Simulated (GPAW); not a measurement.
A computed N K-edge spectrum of one site in a crystal of N and Ru, with its zero at a photon energy of about 394.7 eV (raw 402.4 eV, less 7.8 eV of added terms; LDA puts this hole about 4 eV below PBE, itself good to a few eV). Method: GPAW, LDA, excited-electron core hole (neutral cell) in a small cell, dipole transitions, broadening that rises with energy.

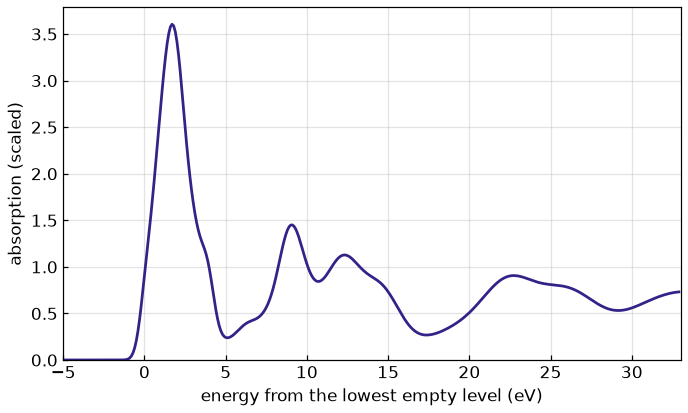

Energy from the lowest empty level; intensity scaled to a mean of 1 over the first 20 eV.

Q: Which coordination does this site have?

A K edge sees empty p states; the first features are N p mixed into the empty d states of the Ru neighbours, and the broad ones above probably into the cations' higher empty bands. It is atom 2 of RuN (F-43m), with 4 Ru at 1.98 Å (tetrahedral, site symmetry -43m). Its main maxima below 24 eV lie at 1.7 eV (3.60), 9.1 eV (1.45), 12.3 eV (1.13) and 22.7 eV (0.91). A near-edge spectrum doesn't fix the structure by itself; it is matched against candidates. The holes are only 5.6 Å apart, so the shape is probably not converged with cell size; no larger cell was run here. The mesh is coarse (0.30 Å⁻¹ between points), so small maxima may be mesh ripples. The structure is a computed Materials Project entry and may be a hypothetical form.

What the underlying runs cost (GPAW, LDA, RuN, cutoff 500 eV), all on 2 MPI ranks of Arm Neoverse V2, shared host:

| run | atoms | k-mesh | spectrum's k-mesh | empty bands | core hole | wall time |
| --- | --- | --- | --- | --- | --- | --- |
| SCF | 2 | 9×9×9 | – | – | – | 5.8 s |
| core-level spectrum | 12 | 3×4×4 | 4×5×5 | 118 | XCH | 6.5 min |

[Hosts, paths, dates, database ids (printed as entryN), source tags and the programs' standing remarks are cut or masked in the printed files.]

[Lists of maxima count a maximum above −3 eV only where it reaches 4 % of the highest in the window and stands out from its surroundings by 2 % of it (1.5 % where it reaches 55 %); shoulders and weaker maxima are passed over, and of the rest the first, up to two pre-edge ones and the few strongest are named.]
